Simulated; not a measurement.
**Single-point calculation of MoS2**

- system: MoS2 (P-6m2, 3 atoms in the cell)
- method: DFT LDA+D3(BJ), scalar-relativistic, plane waves, PAW, PAW set soft_1, no spin polarisation

The structure derives from a Materials Project entry. Figures and captions count atoms from 1; the log counts them from 0 in places.

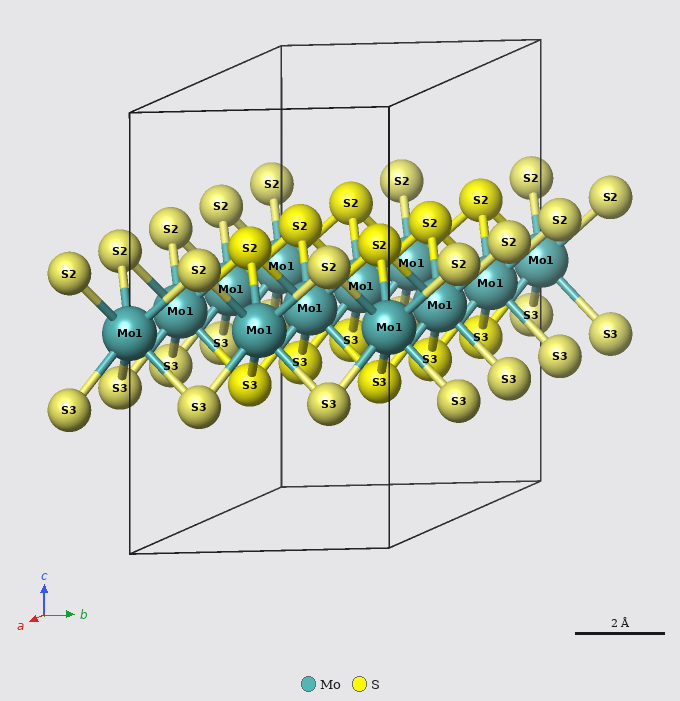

The structure (ball-and-stick view of the 3 × 2 repeat of the cell, with the vacuum cut short, seen slightly off an axis; neighbours outside the cell are drawn fainter; atoms are numbered from 1 in the order of the input). Near neighbours in the crystal (not all of them lie inside the picture): Mo has 6 S at 2.32 Å; S has 3 Mo at 2.32 Å.

Results in brief

```tsv
quantity	value
outcome	converged
space group (tolerance 0.01 Å)	P-6m2 (187)
electrons treated	26
free energy	−6585.5538 eV
Fermi energy	1.348 eV
gap on the k-point mesh	1.79 eV
pressure	5.81 GPa
largest force (length of the vector)	0.903 eV/Å
hardware	1 thread of Arm Neoverse N1, 98 GiB of memory available, shared host
wall time	26 s
peak memory	0.34 GiB
```

Notes

Notes on the run: the PAW datasets were made with another functional; the exchange-correlation potential is rough where the density is thin; the dispersion correction has no parameters fitted for this combination and takes those fitted for PBE.

Input
```yaml
crystal:
  lattice:
    - [2.9527742884, 0.0, 0.0]
    - [-1.4763871442, 2.5571775454, 0.0]
    - [0.0, 0.0, 17.4641835286]
  atoms:
    - { symbol: Mo, position: [0.0, 0.0, 0.0] }
    - { symbol: S, position: [0.3333333333, 0.6666666667, 0.0899177426] }
    - { symbol: S, position: [0.3333333333, 0.6666666667, 0.9100822574] }
basis:
  ecutwfc: 420
kpoints:
  mp_grid: { grid: [12, 12, 2] }
hamiltonian:
  xc: lda
  pseudopotentials: { kind: paw, paw: { folder: soft_1 } }
  dispersion: d3bj
scf:
  occupations: { method: gaussian, width: 0.05 }
output:
  forces: true
  stress: true
  eigenvalues: true
  write_density: true
  write_potential: true
  elf: true
  volumetric_format: npy
```

Launched with:
```bash
dft run input.yaml --threads 1 --pin off --max-ram 2048MiB --backend cpu --events-out ev --progress --plain --runs-dir out
```

The program's output
```
Warning: [file] the record states the generating functional pbe (its physics header spells it `PBE`), which answers neither for hamiltonian.xc's functional nor for the lda family's — results may be inconsistent (PPs are generated against a specific XC)
Warning: [file] the record states the generating functional pbe (its physics header spells it `PBE`), which answers neither for hamiltonian.xc's functional nor for the lda family's — results may be inconsistent (PPs are generated against a specific XC)
Warning: the engine holds no damping parameters fitted to this dispersion correction and functional, so the run takes those fitted to pbe (hamiltonian.dispersion, under Limitations)
Engine: dft, aarch64-unknown-linux-gnu
Pseudopotentials: kind: paw
Pseudopotential: Mo, paw, valence charge 14, recommended cutoff 420 eV (normal), [file]
Pseudopotential: S, paw, valence charge 6, recommended cutoff 420 eV (normal), [file]
Functional definition: SPW92
  exchange = slater_x
  correlation = pw_c
Crystal: 3 atoms, lattice volume = 131.868 Å³
Basis set: ecut = 420 eV, 2519 PW (Γ)
Bands: 17, of which v1, the nominal top of the filled ones, is band 13 counted from 1 (12 counted from 0)
Symmetry: 12 space group operations
Space group: P-6m2 (ITA 187), of the structure as read, at distance tolerance 5.1e-5 Å
k-points: 38 of 288 (time reversal used)
Non-local potential: Mo, projectors of the file, l = 0: 3, l = 1: 2, l = 2: 2, l = 3: 1
Non-local potential: S, projectors of the file, l = 0: 2, l = 1: 2, l = 2: 1
PAW form: soft (Blöchl's): semilocal exchange-correlation on the pseudo side does not see the compensation charge
PAW frozen core: Mo, regenerated for the run's functional, and the local potential with it (the file was generated under x = pbe(κ = 0.804, μ = 0.2195149727645171), c = pbe(β = 0.06672455060314922))
PAW frozen core: S, regenerated for the run's functional, and the local potential with it (the file was generated under x = pbe(κ = 0.804, μ = 0.2195149727645171), c = pbe(β = 0.06672455060314922))
PAW one-centre angular grid: Mo, 590 points (default); XC on 64 Gauss nodes
PAW one-centre angular grid: S, 110 points (default); XC on 64 Gauss nodes
Initial density: superposition of atomic densities (neutral atoms: chi_scale 0, normalization atom)
Initial wavefunctions: pseudopotential atomic-orbital guess
Functional: x = slater, c = lda
SCF iter   1: F=—  HF=-6586.769185 eV  |F-HF|=—  |Δ(HF+E_count)|=         —  Δρ=4.93e-2  dr2=3.93e0  ethr=3.10e-3  ⟨swp⟩=12.3  Hψ=5784  notcnv=0
preconditioner: auto → none  [insulator: Δε(μ)=1.790 eV  Ē_g=9.528 eV  σ=0.050 eV  W_gap=1.00  n_scr=10 (ndim 8)  ℏωp=13.7 eV  f_vac=0.607  D(μ)=0.00/eV (n_scr^D=0)  ε∞_Penn≈3.1]
SCF iter   2: F=—  HF=-6586.395294 eV  |F-HF|=—  |Δ(HF+E_count)|=   3.74e-1  Δρ=4.12e-2  dr2=6.05e0  ethr=3.10e-3  ⟨swp⟩=4.0  Hψ=2131  notcnv=0
SCF iter   3: F=—  HF=-6585.803351 eV  |F-HF|=—  |Δ(HF+E_count)|=   5.92e-1  Δρ=2.16e-2  dr2=1.60e0  ethr=3.10e-3  ⟨swp⟩=4.7  Hψ=1954  notcnv=0
SCF iter   4: F=—  HF=-6585.579348 eV  |F-HF|=—  |Δ(HF+E_count)|=   2.24e-1  Δρ=9.50e-3  dr2=1.63e-1  ethr=3.10e-3  ⟨swp⟩=2.6  Hψ=1139  notcnv=0
SCF iter   5: F=—  HF=-6585.554507 eV  |F-HF|=—  |Δ(HF+E_count)|=   2.48e-2  Δρ=1.67e-3  dr2=4.33e-3  ethr=6.27e-4  ⟨swp⟩=3.3  Hψ=1170  notcnv=0
SCF iter   6: F=—  HF=-6585.554128 eV  |F-HF|=—  |Δ(HF+E_count)|=   3.79e-4  Δρ=9.09e-4  dr2=1.56e-3  ethr=1.67e-5  ⟨swp⟩=2.5  Hψ=1121  notcnv=0
SCF iter   7: F=—  HF=-6585.553855 eV  |F-HF|=—  |Δ(HF+E_count)|=   2.73e-4  Δρ=1.49e-4  dr2=1.99e-5  ethr=6.01e-6  ⟨swp⟩=2.2  Hψ=1084  notcnv=0
SCF iter   8: F=—  HF=-6585.553848 eV  |F-HF|=—  |Δ(HF+E_count)|=   7.12e-6  Δρ=5.00e-5  dr2=1.87e-6  ethr=7.66e-8  ⟨swp⟩=3.2  Hψ=1426  notcnv=0
SCF iter   9: F=-6585.553847 eV  HF=-6585.553847 eV  |F-HF|=4.20e-8  |Δ(HF+E_count)|=   7.96e-7  Δρ=4.99e-6  dr2=4.84e-8  ethr=3.85e-10  ⟨swp⟩=14.0  Hψ=6935  notcnv=0
SCF 1 converged in 9 iterations: F = -6585.553847 eV  dr2 = 4.84e-8
  greatest PAW one-centre occupation: 0.998 electrons in one spin orbital (limit 2), on the Mo atom at site 0 (counted from 0), in its partial waves of l = 0
```

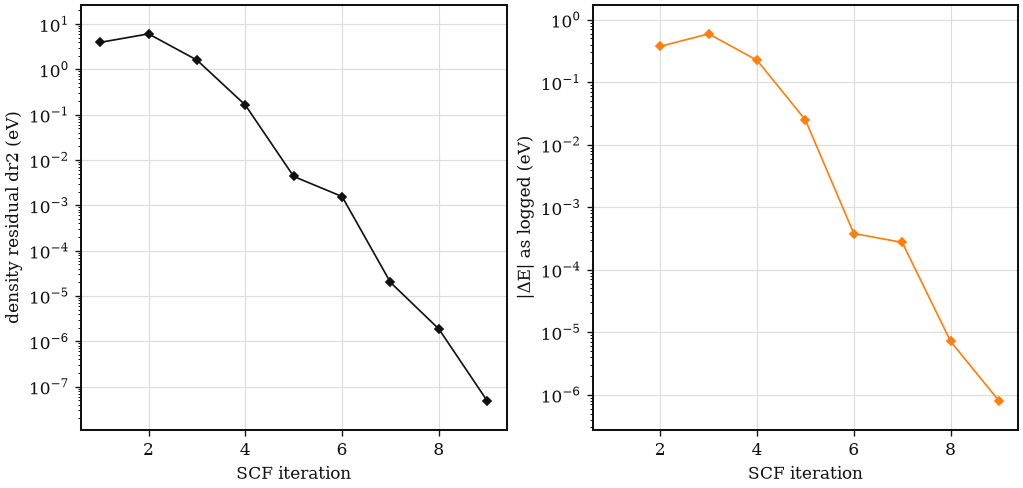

Convergence of the self-consistent field: density residual dr2 and size of the energy change against the SCF iteration. The residual falls almost steadily, with no more than small rises.

```
WARN: The output density's exchange-correlation potential varies sharply where the density is thin. Do not read a vacuum level from v_tot or v_xc, or from such a field of the output density. On a cell that repeats whose density bears no net charge and no dipole along the vacuum's axis use v_es (v_loc + v_h of the components); under efield.dipole_correction with no amplitude use v_es + v_field, which holds any external_charges[].barrier, or the levels of the report's work_function block, which leave it out; under a non-zero efield.amplitude the vacuum is tilted and has no level; on a cell that repeats and bears such a dipole with no correction it is tilted too, and efield.dipole_correction with no amplitude gives each side of its ramp a level where efield: is served; in a cell that repeats whose density bears a net charge (total_charge, or a fill off its count) it is curved and has none; of a slab under crystal.periodic whose density bears no net charge use v_es, which has a level on each side, short of where the two are joined; of another it falls or rises all the way out and has none; of a slab beside external_charges read slab_vacuum_level instead, which it has where they leave it neutral. The grid or the basis barely resolves most such structure, and the values can differ between equally converged runs; as a rule a tighter scf.convergence.dr2_threshold does not remove it. Where the density itself ripples (under the LDA too) a higher basis.ecutwfc lessens it. The files hold the spikes' plane waves up to the density's cutoff. Files: v_tot_of_output_density and the like, and their columns of v_z.tsv (output.write_potential); v_xc_of_output_density and the like, and their columns of v_comp_z.tsv (output.write_potential_components). Measured: with its Gaussian average of σ = 0.25 Å subtracted twice, the exchange-correlation potential is over 0.1 eV at 42 of the grid points where the equally averaged density (valence and model cores) is under 1e-3 e/Å³, and 0.180 eV at the most among them, at an averaged density of 1.4e-5 e/Å³. The input density's (outcome.potential() and, of a run that writes arrays, v_tot and v_xc) is over 0.1 eV, so measured, at 42 points of its own thin density, 0.180 eV at the most. See output.write_potential in the manual, Limitations
SCF converged after 9 iterations
Free energy (F): -6585.553847 eV
Harris-Foulkes:  -6585.553847 eV  (|F-HF|=4.20e-8)
Internal energy: -6585.553847 eV  (E = F + TS)
E sigma→0 (E₀):  -6585.553847 eV
Fermi energy:    1.348320 eV
--- Per-component energies (eV) ---
  E_band       = -413.124109
  E_kinetic    = 647.942818
  E_local      = -14981.930874  (includes V_loc(G=0)·N_el)
  E_nonlocal   = 225.197783
  E_hartree    = 7135.887039
  E_xc         = -356.466717
  E_vxc        = -391.552054  (∫ρ·V_xc dr)
  E_paw        = -4254.426313  (= ΣΔE_a)
  E_vpaw       = -184.577152  (= ΣTr[D̂ρ^β])
  E_aug_tail   = 0.000047  (compensation charges beyond the density's cutoff)
  E_ewald      = 4998.563000
  E_disp       = -1.099841  (pairwise vdW)
  E_core_change = 0.779211  (= ΣΔE_core)
  E_smearing   = -0.000000  (= −TS)
  E_closure    = 0.000000  (closes the sum)
  Σ components = -6585.553847   (vs F -6585.553847, Δ=0.00e0)
--- Forces (eV/Å), atoms counted from 1 ---
  atom   1  Mo     0.00000000     0.00000000    -0.00000000
  atom   2  S     -0.00000000    -0.00000000     0.90347322
  atom   3  S     -0.00000000    -0.00000000    -0.90347322
  max |Σ_I F_I| component: 1.20e-16 eV/Å
--- Stress (GPa, compression-positive) ---
        6.995164      -0.000000      -0.000000
       -0.000000       6.995164       0.000000
       -0.000000       0.000000       3.433945
  P = ⅓ Tr σ = 5.8081 GPa (58.081 kbar)
--- Band table (eV; the first three rows and the last of 38) ---
  k-point 0: bands = ["-60.0024", "-34.4213", "-33.8373", "-33.8373", "-14.4994", "-13.0331", "-5.9684", "-2.0716", "-2.0716", "-1.9850", "-0.6889", "-0.6889", "-0.2736", "3.9374", "3.9374", "4.1856", "4.1856"]
  k-point 1: bands = ["-60.0024", "-34.4213", "-33.8373", "-33.8373", "-14.4994", "-13.0331", "-5.9684", "-2.0716", "-2.0716", "-1.9851", "-0.6889", "-0.6889", "-0.2736", "3.9374", "3.9374", "4.1856", "4.1856"]
  k-point 2: bands = ["-59.9957", "-34.4098", "-33.8934", "-33.8496", "-14.3590", "-12.9735", "-5.8113", "-2.3583", "-2.3309", "-1.9202", "-0.9080", "-0.5670", "-0.2585", "3.7161", "3.7481", "4.0194", "4.1595"]
  k-point 37: bands = ["-59.8885", "-34.4346", "-34.3518", "-34.2247", "-11.6490", "-11.3036", "-5.9275", "-4.9060", "-4.2572", "-3.1610", "-2.9179", "-2.0598", "0.4553", "3.0062", "3.2461", "4.6567", "6.6610"]
```

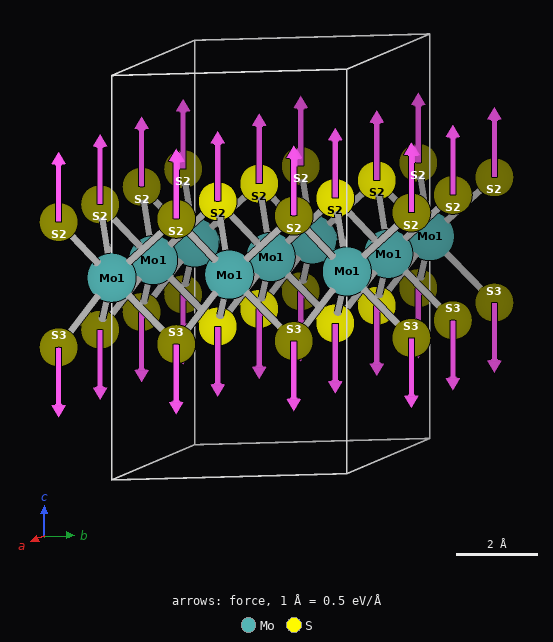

Forces on the atoms as pink arrows (ball-and-stick view of the 2 × 2 repeat of the cell, with the vacuum cut short, seen slightly off an axis; neighbours outside the cell are drawn fainter; atoms are numbered from 1 in the order of the input). The largest act on S2, S3 (0.90 eV/Å). The geometry is not a stationary point of this energy.

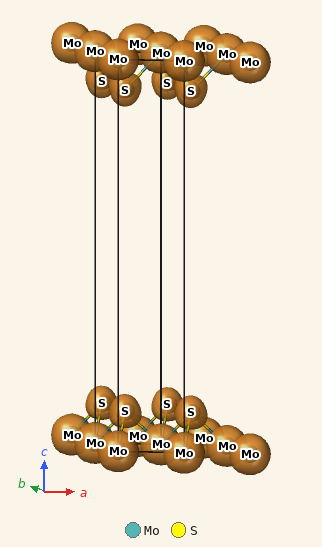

Isosurface of the valence charge density (pseudo) at 1 e/Å³ (orange), seen slightly off an axis. Sticks mark near contacts. The outline is the cell set on symmetry axes. At this value the density breaks into separate islands; it holds about 50 % of the electrons treated as valence (semicore included). It is pinched off along the Mo–S (2.32 Å) contacts. On the grid the lowest density along these lines, outside the cores, is 0.71 e/Å³ (Mo–S, 2.32 Å). The fields are those of the smooth PAW valence density.

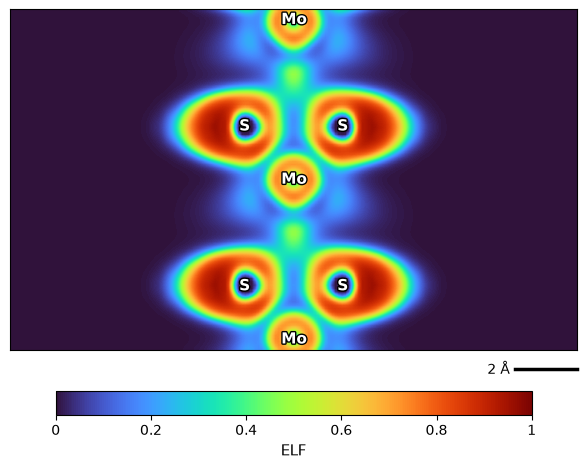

Electron localisation function on the (110) plane of the conventional cell. Mo–S (2.32 Å): the ELF is about 0.45 at the midpoint. The strong features right at Mo lie inside the PAW spheres (semicore, d or f shells) and say nothing about bonding.
